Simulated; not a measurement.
# In_Ga in GaN (P6_3mc), charge −1

One charge state (−1) of a substitutional impurity in GaN (P6_3mc), run in a cell of 72 host atoms with 1 Ga taken out and 1 In put in.

Method: plane-wave PAW DFT, r2SCAN; relaxation and single points of a defect supercell at fixed charge in a uniform background.

### Step 1. The starting structure

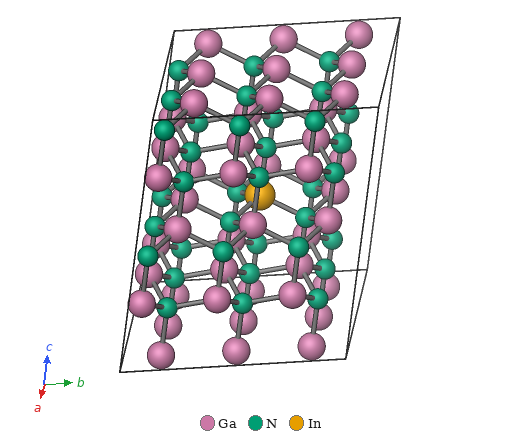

Start, viewed from a free direction; gallium pink, nitrogen teal, indium orange. Some periodic images of atoms are drawn too.

The cell holds 72 atoms: 35 Ga, 36 N and 1 In. Its edges and angles: a = 9.550 Å, b = 9.550 Å, c = 10.368 Å, α = 90.0°, β = 90.0°, γ = 120.0°. It derives from GaN (space group P6_3mc). Nearest the centre at fractional (0.444, 0.556, 0.500): In34 at 0.00 Å, N11 at 1.95 Å, N43 at 1.95 Å, N35 at 1.95 Å, N40 at 1.95 Å, Ga9 at 3.18 Å, Ga13 at 3.18 Å, Ga41 at 3.18 Å. The cell carries charge −1.

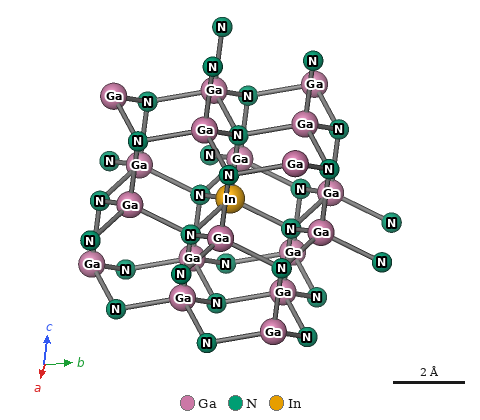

The atoms within 5 Å of the centre.

Coordinates:

```xyz
72
Lattice="9.5498 0.0000 0.0000 -4.7749 8.2704 0.0000 0.0000 0.0000 10.3677" Properties=species:S:1:pos:R:3 pbc="T T T"
Ga    1.5916    0.9189    2.5873
Ga    0.0000    1.8379    5.1792
N     1.5916    0.9189    4.5405
N     0.0000    1.8379    1.9486
Ga    1.5916    0.9189    7.7711
Ga    0.0000    1.8379   10.3630
N     1.5916    0.9189    9.7243
N     0.0000    1.8379    7.1324
Ga    0.0000    3.6757    2.5873
Ga   -1.5916    4.5947    5.1792
N     0.0000    3.6757    4.5405
N    -1.5916    4.5947    1.9486
Ga    0.0000    3.6757    7.7711
Ga   -1.5916    4.5947   10.3630
N     0.0000    3.6757    9.7243
N    -1.5916    4.5947    7.1324
Ga   -1.5916    6.4325    2.5873
Ga   -3.1833    7.3515    5.1792
N    -1.5916    6.4325    4.5405
N    -3.1833    7.3515    1.9486
Ga   -1.5916    6.4325    7.7711
Ga   -3.1833    7.3515   10.3630
N    -1.5916    6.4325    9.7243
N    -3.1833    7.3515    7.1324
Ga    4.7749    0.9189    2.5873
Ga    3.1833    1.8379    5.1792
N     4.7749    0.9189    4.5405
N     3.1833    1.8379    1.9486
Ga    4.7749    0.9189    7.7711
Ga    3.1833    1.8379   10.3630
N     4.7749    0.9189    9.7243
N     3.1833    1.8379    7.1324
Ga    3.1833    3.6757    2.5873
In    1.5916    4.5947    5.1792
N     3.1833    3.6757    4.5405
N     1.5916    4.5947    1.9486
Ga    3.1833    3.6757    7.7711
Ga    1.5916    4.5947   10.3630
N     3.1833    3.6757    9.7243
N     1.5916    4.5947    7.1324
Ga    1.5916    6.4325    2.5873
Ga    0.0000    7.3515    5.1792
N     1.5916    6.4325    4.5405
N     0.0000    7.3515    1.9486
Ga    1.5916    6.4325    7.7711
Ga    0.0000    7.3515   10.3630
N     1.5916    6.4325    9.7243
N     0.0000    7.3515    7.1324
Ga    7.9582    0.9189    2.5873
Ga    6.3665    1.8379    5.1792
N     7.9582    0.9189    4.5405
N     6.3665    1.8379    1.9486
Ga    7.9582    0.9189    7.7711
Ga    6.3665    1.8379   10.3630
N     7.9582    0.9189    9.7243
N     6.3665    1.8379    7.1324
Ga    6.3665    3.6757    2.5873
Ga    4.7749    4.5947    5.1792
N     6.3665    3.6757    4.5405
N     4.7749    4.5947    1.9486
Ga    6.3665    3.6757    7.7711
Ga    4.7749    4.5947   10.3630
N     6.3665    3.6757    9.7243
N     4.7749    4.5947    7.1324
Ga    4.7749    6.4325    2.5873
Ga    3.1833    7.3515    5.1792
N     4.7749    6.4325    4.5405
N     3.1833    7.3515    1.9486
Ga    4.7749    6.4325    7.7711
Ga    3.1833    7.3515   10.3630
N     4.7749    6.4325    9.7243
N     3.1833    7.3515    7.1324
```

Screening for the image-charge correction: ε∞ = (5.83, 5.83, 6.02), ε0 = (10.10, 10.10, 11.19), computed on the host (DFPT, PBEsol, on the r2SCAN cell), and a cell off the functional's own equilibrium shifts the ionic part.

The cell's shortest repeat is 9.5 Å.

The total moment is held at 1 μB.

### Step 2. Geometry, r2SCAN

Each atom starts 0.05 Å or so off its site in a random direction: a symmetric start keeps its symmetry, and would miss off-centre moves and Jahn–Teller distortions. Forces are taken at one point at (¼, ¼, ¼). The cell holds 1 electron more than the neutral one, with a uniform background that keeps it neutral on the whole. The electron count is odd, so at least one spin is unpaired; this run locks the moment at 1 μB.

The input, qm1_M1.relax/input.yaml:

```yaml
crystal:
  lattice:
    - [3.18327254, 0.0, 0.0]
    - [-1.59163627, 2.75679489, 0.0]
    - [0.0, 0.0, 5.18383161]
  atoms:
    - { symbol: Ga, position: [0.66666667, 0.33333333, 0.49910624] }
    - { symbol: Ga, position: [0.33333333, 0.66666667, 0.99910624] }
    - { symbol: "N", position: [0.66666667, 0.33333333, 0.87589376] }
    - { symbol: "N", position: [0.33333333, 0.66666667, 0.37589376] }
  supercell: [3, 3, 2]
  defects: [{ substitution: { at: 33, symbol: In } }]
total_charge: -1
basis:
  ecutwfc: 500
  xc_grid: 2
hamiltonian:
  xc: r2scan
  pseudopotentials: { kind: paw, paw: { folder: soft_1 } }
kpoints:
  mp_grid: { grid: [1, 1, 1], shift: [0.25, 0.25, 0.25] }
magnetization:
  spin_polarized: true
  initial_magnetization: 1
  spin_locking: { lock_magnetization: hard }
scf:
  occupations: { method: fixed }
  max_iter: 60
output:
  forces: true
  charged_corrections: { epsilon: [5.83, 5.83, 6.02], static_epsilon: [10.1, 10.1, 11.19] }
relax:
  f_tol: 0.02
  max_steps: 80
  random_displacement: { amplitude: 0.05, seed: 98 }
checkpoint:
  write: "../qm1_M1.relax.run"
  compress: false
  write_wavefunctions: true
  write_every: 100000
```

Launch:

```sh
$ dft run input.yaml --threads 8 --pin off --max-ram 15073MiB --backend cpu --events-out ev --progress --plain --runs-dir out
```

Numbers of over 12 decimals in the logs are rounded to 6 here.

What it wrote:

```text
[... repeated set-up lines and file paths are left out, and long positions are rounded to six places ...]
Warning: This run holds its total moment fixed (magnetization.spin_locking.lock_magnetization: hard) and mixes its density by anderson or broyden (scf.mixing.algorithm, typed or taken by auto). [...]
Engine: dft, aarch64-unknown-linux-gnu
Pseudopotentials: kind: paw
Pseudopotential: Ga, paw, valence charge 13, recommended cutoff 500 eV (meta_gga), soft_1/Ga.paw
Pseudopotential: N, paw, valence charge 5, recommended cutoff 500 eV (meta_gga), soft_1/N.paw
Pseudopotential: In, paw, valence charge 13, recommended cutoff 500 eV (meta_gga), soft_1/In.paw
Functional definition: r2SCAN
  parameter k0 = 0.174
  parameter k1 = 0.065
  parameter a1 = 4.9479
  exchange = r2scan_x(k0 = k0, k1 = k1, a1 = a1)
  correlation = r2scan_c
Crystal: 72 atoms, lattice volume = 818.845 Å³
Basis set: ecut = 500 eV, 20899 PW (Γ), exchange–correlation on 144×144×160 points (8 copies of the dense FFT grid, shifted against one another)
Bands: 397, of which v1, the nominal top of the filled ones, is band 325 counted from 1 (324 counted from 0)
Symmetry: 1 space group operations
k-points: 1
Non-local potential: Ga, projectors of the file, l = 0: 2, l = 1: 2, l = 2: 3, l = 3: 1
Non-local potential: N, projectors of the file, l = 0: 2, l = 1: 2, l = 2: 1
Non-local potential: In, projectors of the file, l = 0: 2, l = 1: 2, l = 2: 2, l = 3: 1
PAW form: soft (Blöchl's): semilocal exchange-correlation on the pseudo side does not see the compensation charge
PAW frozen core: Ga, regenerated for the run's functional (the file was generated under x = pbe(κ = 0.804, μ = 0.219515), c = pbe(β = 0.066725))
PAW frozen core: N, regenerated for the run's functional (the file was generated under x = pbe(κ = 0.804, μ = 0.219515), c = pbe(β = 0.066725))
PAW frozen core: In, regenerated for the run's functional (the file was generated under x = pbe(κ = 0.804, μ = 0.219515), c = pbe(β = 0.066725))
PAW one-centre angular grid: Ga, 590 points (default); XC on 160 Gauss nodes
PAW one-centre angular grid: N, 302 points (default); XC on 160 Gauss nodes
PAW one-centre angular grid: In, 590 points (default); XC on 160 Gauss nodes
Initial density: superposition of atomic densities (chi_scale 0.1, normalization cell, long waves kept (reshape's long-wave potential 0.06 eV rms))
Starting moments: Σ|m| = 1 μB on 72 of 72 sites
Initial wavefunctions: pseudopotential atomic-orbital guess
Functional: x = r2scan, c = r2scan; τ floored in thin density (d = 2e-4 eV/Å³)
SCF iter   1: F=—  HF=-152170.931830 eV  |F-HF|=—  |Δ(HF+E_count)|=         —  Δρ=5.63e-2 (↑5.48e-2 ↓5.63e-2)  dr2=8.64e1  dr2_τ=2.67e0  dr2_m=2.00e-2  M=1.000 μB ∫|m|=1.034 μB  β_m=1.20  ethr=3.10e-3  ⟨swp⟩=4.0  Hψ=2104  notcnv=0  defer=134
preconditioner: auto → Resta (q_TF=auto, 2.625 Å⁻¹)  ε∞=4.5  [insulator: Δε(μ)=0.777 eV  Ē_g=17.786 eV  n_scr=236 (ndim 8)  ℏωp=33.1 eV  f_vac=0.000  ε∞_Penn≈4.5]
spin=Collinear: Resta preconditioning applied to the charge; magnetization (m = ρ↑ − ρ↓) channel mixes plain (no charge-response kernel on spin).
SCF iter   2: F=—  HF=-152157.274313 eV  |F-HF|=—  |Δ(HF+E_count)|=    1.37e1  Δρ=3.54e-2 (↑3.54e-2 ↓3.50e-2)  dr2=3.04e1  dr2_τ=1.29e-1  dr2_m=6.35e-4  M=1.000 μB ∫|m|=1.092 μB  β_m=1.20  ethr=3.10e-3  ⟨swp⟩=2.0  Hψ=1521  notcnv=0  defer=130  κ⁻¹=1.0e0(r=1)
SCF iter   3: F=—  HF=-152155.264288 eV  |F-HF|=—  |Δ(HF+E_count)|=    2.01e0  Δρ=1.67e-2 (↑1.64e-2 ↓1.67e-2)  dr2=4.83e0  dr2_τ=2.93e-2  dr2_m=8.50e-4  M=1.000 μB ∫|m|=1.120 μB  β_m=1.20  ethr=3.10e-3  ⟨swp⟩=2.0  Hψ=1318  notcnv=0  defer=132  κ⁻¹=7.7e-2(r=2)
SCF iter   4: F=—  HF=-152155.403199 eV  |F-HF|=—  |Δ(HF+E_count)|=   1.39e-1  Δρ=9.49e-3 (↑9.49e-3 ↓9.33e-3)  dr2=1.57e0  dr2_τ=1.54e-2  dr2_m=2.00e-4  M=1.000 μB ∫|m|=1.111 μB  β_m=1.20  ethr=7.45e-4  ⟨swp⟩=2.0  Hψ=770  notcnv=0  defer=141  κ⁻¹=9.7e-3(r=3)
SCF iter   5: F=—  HF=-152155.346375 eV  |F-HF|=—  |Δ(HF+E_count)|=   5.68e-2  Δρ=2.20e-3 (↑2.20e-3 ↓1.92e-3)  dr2=6.74e-2  dr2_τ=5.66e-4  dr2_m=3.60e-4  M=1.000 μB ∫|m|=1.105 μB  β_m=1.20  ethr=2.42e-4  ⟨swp⟩=3.0  Hψ=1312  notcnv=0  defer=140  κ⁻¹=1.5e-4(r=4)
SCF iter   6: F=—  HF=-152155.387023 eV  |F-HF|=—  |Δ(HF+E_count)|=   4.06e-2  Δρ=1.51e-3 (↑1.22e-3 ↓1.51e-3)  dr2=2.72e-2  dr2_τ=1.76e-4  dr2_m=3.03e-4  M=1.000 μB ∫|m|=1.120 μB  β_m=1.20  ethr=1.04e-5  ⟨swp⟩=3.0  Hψ=1380  notcnv=0  defer=141  κ⁻¹=1.4e-4(r=5)
SCF iter   7: F=—  HF=-152155.407441 eV  |F-HF|=—  |Δ(HF+E_count)|=   2.04e-2  Δρ=3.57e-4 (↑3.28e-4 ↓3.57e-4)  dr2=2.48e-3  dr2_τ=1.58e-5  dr2_m=9.59e-6  M=1.000 μB ∫|m|=1.119 μB  β_m=1.20  ethr=4.20e-6  ⟨swp⟩=2.0  Hψ=1313  notcnv=0  defer=141  κ⁻¹=1.2e-5(r=6)
SCF iter   8: F=—  HF=-152155.407471 eV  |F-HF|=—  |Δ(HF+E_count)|=   3.00e-5  Δρ=1.54e-4 (↑1.48e-4 ↓1.54e-4)  dr2=3.60e-4  dr2_τ=9.00e-6  dr2_m=2.75e-6  M=1.000 μB ∫|m|=1.111 μB  β_m=1.20  ethr=3.83e-7  ⟨swp⟩=2.0  Hψ=1305  notcnv=0  defer=135  κ⁻¹=7.2e-6(r=7)
SCF iter   9: F=—  HF=-152155.407689 eV  |F-HF|=—  |Δ(HF+E_count)|=   2.18e-4  Δρ=9.77e-5 (↑9.13e-5 ↓9.77e-5)  dr2=1.16e-4  dr2_τ=1.40e-6  dr2_m=8.10e-7  M=1.000 μB ∫|m|=1.112 μB  β_m=1.20  ethr=5.55e-8  ⟨swp⟩=2.5  Hψ=1337  notcnv=0  defer=139  κ⁻¹=1.4e-6(r=8)
SCF iter  10: F=—  HF=-152155.407996 eV  |F-HF|=—  |Δ(HF+E_count)|=   3.07e-4  Δρ=4.47e-5 (↑4.47e-5 ↓3.89e-5)  dr2=2.11e-5  dr2_τ=2.80e-7  dr2_m=1.19e-7  M=1.000 μB ∫|m|=1.113 μB  β_m=1.20  ethr=1.79e-8  ⟨swp⟩=2.0  Hψ=1309  notcnv=0  defer=141  κ⁻¹=4.2e-7(r=8)
SCF iter  11: F=—  HF=-152155.408058 eV  |F-HF|=—  |Δ(HF+E_count)|=   6.21e-5  Δρ=2.55e-5 (↑2.44e-5 ↓2.55e-5)  dr2=8.73e-6  dr2_τ=7.02e-8  dr2_m=9.11e-9  M=1.000 μB ∫|m|=1.113 μB  β_m=1.20  ethr=1.54e-9  ⟨swp⟩=3.0  Hψ=2100  notcnv=0  κ⁻¹=4.4e-7(r=8)
SCF iter  12: F=-152155.408075 eV  HF=-152155.408075 eV  |F-HF|=1.95e-7  |Δ(HF+E_count)|=   1.67e-5  Δρ=6.51e-6 (↑5.87e-6 ↓6.51e-6)  dr2=7.88e-7  dr2_τ=5.51e-9  dr2_m=3.72e-8  M=1.000 μB ∫|m|=1.113 μB  ethr=1.34e-9  ⟨swp⟩=3.0  Hψ=2100  notcnv=0
SCF 1 converged in 12 iterations: F = -152155.408075 eV  dr2 = 7.88e-7
  greatest PAW one-centre occupation: 0.994 electrons in one spin orbital (limit 2), on the Ga atom at site 13 (counted from 0), in its partial waves of l = 2
relax step   1: F+E_penalty+E_count = -152155.40807484 eV  Δ(F+E_penalty+E_count) = +0.000e0 eV  max|allowed force component| = 5.290e0 eV/Å  Δτ_max = 0.0000 Å  (12 SCF iters, dr2 threshold 1.00e-5 eV, accepted)
[... the SCF cycles and remarks between the steps are left out from here to the last step ...]
[...]
relax step   5: F+E_penalty+E_count = -152158.31697897 eV  Δ(F+E_penalty+E_count) = -3.695e-4 eV  max|allowed force component| = 2.063e-2 eV/Å  Δτ_max = 0.0054 Å  (8 SCF iters, accepted)
SCF iter   1: F=—  HF=-152158.316448 eV  |F-HF|=—  |Δ(HF+E_count)|=         —  Δρ=7.76e-5 (↑7.43e-5 ↓7.76e-5)  dr2=9.01e-5  dr2_τ=1.43e-4  dr2_m=2.88e-7  M=1.000 μB ∫|m|=1.112 μB  β_m=1.20  ethr=2.01e-7  ⟨swp⟩=4.5  Hψ=1802  notcnv=0  defer=141
SCF iter   2: F=—  HF=-152158.317109 eV  |F-HF|=—  |Δ(HF+E_count)|=   6.62e-4  Δρ=5.43e-5 (↑5.43e-5 ↓5.38e-5)  dr2=4.33e-5  dr2_τ=2.00e-7  dr2_m=5.62e-9  M=1.000 μB ∫|m|=1.112 μB  β_m=1.20  ethr=1.39e-8  ⟨swp⟩=2.0  Hψ=1517  notcnv=0  defer=134  κ⁻¹=1.0e0(r=1)
SCF iter   3: F=—  HF=-152158.317107 eV  |F-HF|=—  |Δ(HF+E_count)|=   1.98e-6  Δρ=3.23e-5 (↑3.18e-5 ↓3.23e-5)  dr2=1.64e-5  dr2_τ=1.04e-7  dr2_m=1.77e-9  M=1.000 μB ∫|m|=1.112 μB  β_m=1.20  ethr=6.67e-9  ⟨swp⟩=2.0  Hψ=803  notcnv=0  defer=134  κ⁻¹=4.3e-2(r=2)
SCF iter   4: F=—  HF=-152158.317109 eV  |F-HF|=—  |Δ(HF+E_count)|=   1.24e-6  Δρ=7.18e-6 (↑7.12e-6 ↓7.18e-6)  dr2=1.51e-6  dr2_τ=8.70e-9  dr2_m=1.43e-9  M=1.000 μB ∫|m|=1.112 μB  β_m=1.20  ethr=2.52e-9  ⟨swp⟩=2.0  Hψ=1299  notcnv=0  defer=134  κ⁻¹=1.4e-3(r=3)
SCF iter   5: F=—  HF=-152158.317109 eV  |F-HF|=—  |Δ(HF+E_count)|=   2.64e-7  Δρ=4.30e-6 (↑4.30e-6 ↓4.05e-6)  dr2=4.69e-7  dr2_τ=2.24e-9  dr2_m=1.28e-9  M=1.000 μB ∫|m|=1.112 μB  β_m=1.20  ethr=2.33e-10  ⟨swp⟩=2.0  Hψ=941  notcnv=0  defer=134  κ⁻¹=6.3e-4(r=4)
SCF iter   6: F=-152158.317109 eV  HF=-152158.317109 eV  |F-HF|=2.42e-9  |Δ(HF+E_count)|=   3.59e-8  Δρ=1.81e-6 (↑1.57e-6 ↓1.81e-6)  dr2=6.81e-8  dr2_τ=4.84e-10  dr2_m=5.65e-10  M=1.000 μB ∫|m|=1.112 μB  ethr=1.54e-11  ⟨swp⟩=2.0  Hψ=2426  notcnv=0
SCF 6 converged in 6 iterations: F = -152158.317109 eV  dr2 = 6.81e-8
relax step   6: F+E_penalty+E_count = -152158.31710880 eV  Δ(F+E_penalty+E_count) = -1.298e-4 eV  max|allowed force component| = 2.341e-3 eV/Å  Δτ_max = 0.0029 Å  (6 SCF iters, accepted)
NSCF: frozen V_eff on 1 k-points
the band table was solved once a step of the walk had ended and its energy, with any forces and stress, was formed, with the checks that follow a solve (3054 applications of the Hamiltonian). They found nothing against the state; [...]
iter 1 solved again at ethr=1.05e-11 eV; its pass at ethr=3.10e-3 eV (dr2=6.81e-8 eV) is discarded
SCF iter   1: F=—  HF=-152158.317109 eV  |F-HF|=—  |Δ(HF+E_count)|=         —  Δρ=1.81e-6 (↑1.57e-6 ↓1.81e-6)  dr2=6.81e-8  dr2_τ=4.84e-10  dr2_m=5.65e-10  M=1.000 μB ∫|m|=1.112 μB  β_m=1.20  ethr=1.05e-11  ⟨swp⟩=1.0  Hψ=2206  notcnv=0
SCF iter   2: F=-152158.317109 eV  HF=-152158.317109 eV  |F-HF|=5.65e-9  |Δ(HF+E_count)|=   2.88e-9  Δρ=1.20e-6 (↑1.20e-6 ↓1.16e-6)  dr2=3.45e-8  dr2_τ=1.98e-10  dr2_m=2.46e-11  M=1.000 μB ∫|m|=1.112 μB  ethr=1.05e-11  ⟨swp⟩=2.5  Hψ=1452  notcnv=0
SCF 7 converged in 2 iterations: F = -152158.317109 eV  dr2 = 3.45e-8
NSCF: frozen V_eff on 1 k-points
the band table was solved once a step of the walk had ended and its energy, with any forces and stress, was formed, with the checks that follow a solve (2247 applications of the Hamiltonian). They found nothing against the state; [...]
SCF converged after 2 iterations
Stability not checked: this state was not tested for a lower state beside it, because the mixer in use, unlike msr1, does not test its closes by its own steps (another_mixer; see scf.mixing.algorithm and scf.lower_state_search)
Magnetization: 1.0000 μB (325.0000 up, 324.0000 down)
Absolute magnetization: 1.0768 μB (∫|ρ↑−ρ↓|, with the PAW one-centre terms)
Spin contamination: 0.0004 ħ² per cell (⟨S²⟩ above its minimum at these occupations)
Per-site moments (μB) at R_I (Å): [(0.0016108, 0.801259), (0.00166909, 0.790080), (0.016676, 0.802291), [... 69 left out ...]
Free energy (F): -152158.317109 eV
Harris-Foulkes:  -152158.317109 eV  (|F-HF|=5.65e-9)
Internal energy: -152158.317109 eV  (E = F + TS)
E sigma→0 (E₀):  -152158.317109 eV
Fermi energy:    13.344300 (↑ 13.344300, ↓ 9.333902) eV
--- Per-component energies (eV) ---
  E_band       = -445.057553
  E_kinetic    = 8796.073550
  E_local      = -50571.976922  (includes V_loc(G=0)·N_el)
  E_nonlocal   = -1490.649332
  E_hartree    = 31887.523702
  E_xc         = -4262.595116
  E_vxc        = -5103.141529  (∫ρ·V_xc dr)
  E_paw        = -79315.222315  (= ΣΔE_a)
  E_vpaw       = -16130.147970  (= ΣTr[D̂ρ^β])
  E_aug_tail   = 0.000719  (compensation charges beyond the density's cutoff)
  E_vtau       = 279.736498  (kinetic-family band-sum trace: ∫τ·v_τ [+ j·A + Jᵃ·Aᵃ] dr)
  E_ewald      = -57178.515325
  E_core_change = -22.956070  (= ΣΔE_core)
  E_smearing   = -0.000000  (= −TS)
  E_closure    = -0.000000  (closes the sum)
  E_deformation_potential = -18.232579  (in the stress; not in F)
  Σ components = -152158.317109   (vs F -152158.317109, Δ=0.00e0)
--- Forces (eV/Å), atoms counted from 1 ---
  atom   1  Ga     0.00005630     0.00011473    -0.00059709
  atom   2  Ga     0.00044702     0.00065042    -0.00019168
  [... 6 atoms left out ...]
  atom   9  Ga     0.00089314     0.00081990     0.00077367
  [... 1 atom left out ...]
  atom  11  N      0.00046002    -0.00073766    -0.00040595
  [... 1 atom left out ...]
  atom  13  Ga    -0.00022471    -0.00031360     0.00068518
  [... 19 atoms left out ...]
  atom  33  Ga    -0.00014066    -0.00025901     0.00073846
  atom  34  In    -0.00050969    -0.00034277    -0.00077116
  atom  35  N     -0.00034600     0.00038066     0.00053948
  [... 4 atoms left out ...]
  atom  40  N      0.00024340     0.00030565     0.00127038
  atom  41  Ga     0.00007425    -0.00150734     0.00148570
  [... 1 atom left out ...]
  atom  43  N      0.00087476     0.00059220    -0.00096342
  [... 1 atom left out ...]
  atom  45  Ga    -0.00005727     0.00014231     0.00061312
  [... 27 atoms left out ...]
  max |Σ_I F_I| component: 2.41e-3 eV/Å
--- Charged-cell corrections in eV (Makov–Payne, q = -1.000 e, ε = [10.100, 10.100, 11.190]) ---
  F (periodic)     = -152158.317109  (uncorrected; the corrections below are reported, never added to it)
  E_corr1          = +0.209877  (monopole, q²α_M/2ε̄L, of the cell on which ε is isotropic)
  F Makov-Payne    = -152158.107232  (F + E_corr1; no measured alignment; for a localised charge, not one spread in a band: unchecked)
  no potential alignment in this run, which stands beside a crystal: run the host's input off dft write-host-input, and read the two finished runs by dft place-levels (neither reads a slab, a wire or a sheet, whose cell leaves a vacuum)
--- Band table (eV) ---
  k-point 0 ↑: bands = ["-7.0274", "-6.8235", "-6.8017", "-6.7359", [... 389 left out ...] "18.7301", "18.7836", "19.0103", "19.0373"]
  k-point 0 ↓: bands = ["-7.0041", "-6.8012", "-6.7785", "-6.7130", [... 389 left out ...] "18.7720", "18.8250", "19.0400", "19.0781"]
--- Relaxed structure (6 steps of the walk, 6 accepted, 0 SCFs on fresh bases) ---
  F+E_penalty+E_count = -152158.31710880 eV   max|allowed force component| = 2.341e-3 eV/Å
  atoms:
    - { symbol: Ga, position: [0.222132, 0.110744, 0.248828] }
    - { symbol: Ga, position: [0.108305, 0.219903, 0.498929] }
    [... 6 atoms left out ...]
    - { symbol: Ga, position: [0.219125, 0.442677, 0.245701] }
    [... 1 atom left out ...]
    - { symbol: N, position: [0.204143, 0.435093, 0.431507] }
    [... 1 atom left out ...]
    - { symbol: Ga, position: [0.219944, 0.443232, 0.752822] }
    [... 19 atoms left out ...]
    - { symbol: Ga, position: [0.557053, 0.442823, 0.245731] }
    - { symbol: In, position: [0.443949, 0.555903, 0.499024] }
    - { symbol: N, position: [0.563955, 0.435952, 0.431580] }
    [... 4 atoms left out ...]
    - { symbol: N, position: [0.444268, 0.555534, 0.703373] }
    - { symbol: Ga, position: [0.557190, 0.780757, 0.245682] }
    [... 1 atom left out ...]
    - { symbol: N, position: [0.564788, 0.795787, 0.431458] }
    [... 1 atom left out ...]
    - { symbol: Ga, position: [0.556600, 0.779917, 0.752817] }
    [... 27 atoms left out ...]
```

Elapsed: 4.3 min, on 8 threads of Arm Neoverse V1, shared host; peak memory 5 GiB; 33 min of CPU time.

(Part 1 of 2 ends here.)

[Logs are printed without paths, hosts, clocks, repeated set-up lines and the standing remarks that a program may print on its own settings, such as how far it seeks lower states.]

[Hosts, paths, dates, database ids (printed as entryN), source tags and the programs' standing remarks are cut or masked in the printed files.]

[A defect's name tells the site on which it was built; relaxed atoms can leave that site.]

[For some hosts the program warned that the k-mesh of the response run may be too coarse for force constants and the static dielectric constant; such warnings are not shown here.]
